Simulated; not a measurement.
# CaS: infrared lines

Oldhamite (CaS, space group Fm3̄m, No. 225), with a = 5.686 Å. Zone-centre modes computed with PBE by linear response (a plane-wave cutoff of 420 eV and 8 × 8 × 8 k-points). Each line is drawn with a width of 6 cm⁻¹, chosen for the plot; the lines are those of transverse modes, and the longitudinal ones of polar modes lie higher.

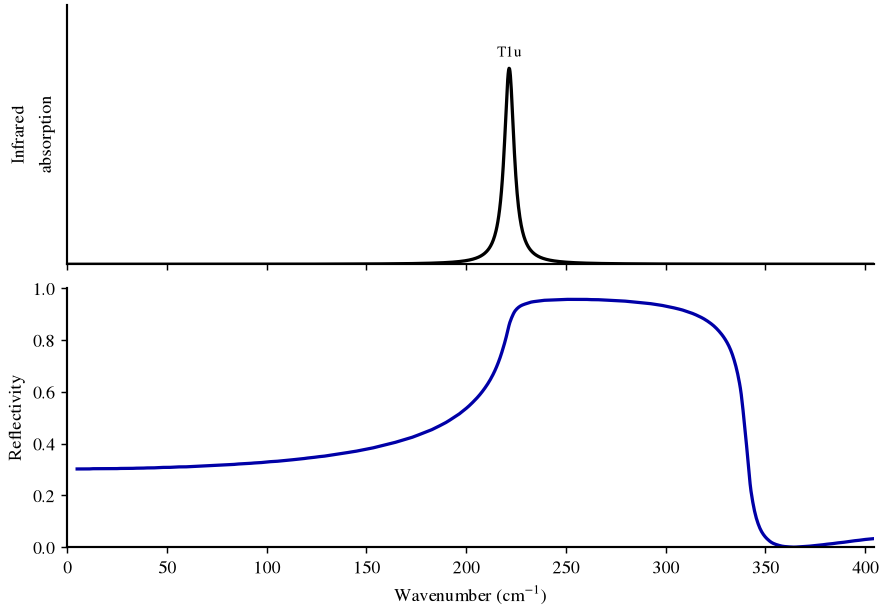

With two atoms in the primitive cell there are 3 optical modes. The two transverse ones lie at 221.6 cm⁻¹; the longitudinal one is lifted by its electric field. The vibrations raise the dielectric constant from 5.02 (electrons alone) to 11.84. By the Lyddane–Sachs–Teller relation the longitudinal partner of the single infrared mode then lies at 341 cm⁻¹. More than 80 % of the light is reflected from about 220 to 330 cm⁻¹: the reststrahlen band. The reflectivity treats each mode as an oscillator whose damping is assumed to be 2 % of its frequency.

Cost of the run (DFPT phonons, PBE, CaS, 2 atoms, k-mesh 8×8×8, cutoff 420 eV): 7.3 s of wall time on 4 threads of Arm Neoverse V2, shared host.
